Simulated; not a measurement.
# Neighbours in Rh, shell by shell

Rh, cubic, space group Fm3̄m (No. 225); a = 3.754 Å. This is the relaxed structure, by LDA.

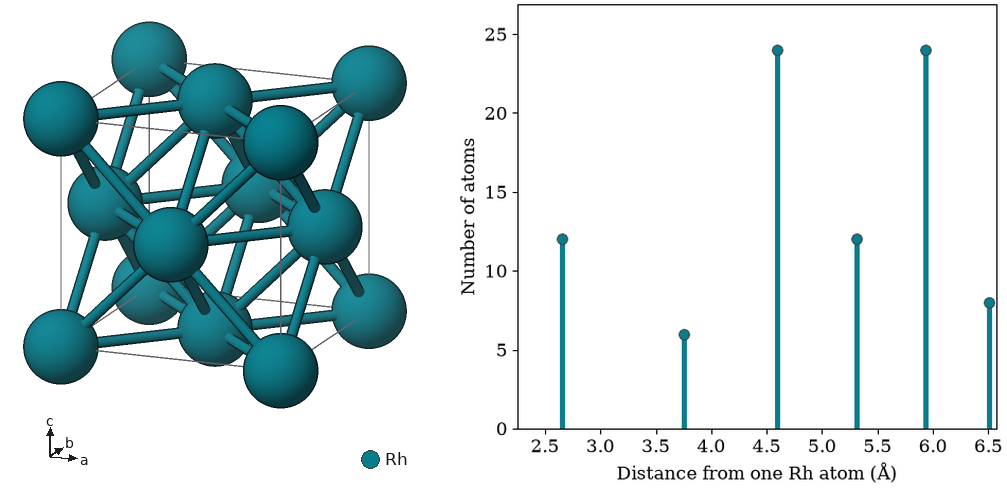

Counting outward from one Rh, the atoms come in shells: 12 Rh at 2.65 Å, 6 Rh at 3.75 Å, 24 Rh at 4.60 Å and 12 Rh at 5.31 Å. Twelve nearest neighbours, six at √2 and 24 at √3 times their distance mark a face-centred cubic lattice. These are the distances at which a pair distribution function of the crystal peaks.

| distance (Å) | element | atoms |
| --- | --- | --- |
| 2.655 | Rh | 12 |
| 3.754 | Rh | 6 |
| 4.598 | Rh | 24 |
| 5.309 | Rh | 12 |
| 5.936 | Rh | 24 |
| 6.502 | Rh | 8 |

Run time: 5.5 s on 2 threads of Arm Neoverse V2, shared host (cell relaxation, LDA, Rh, 1 atom, k-mesh 17×17×17, cutoff 420 eV).
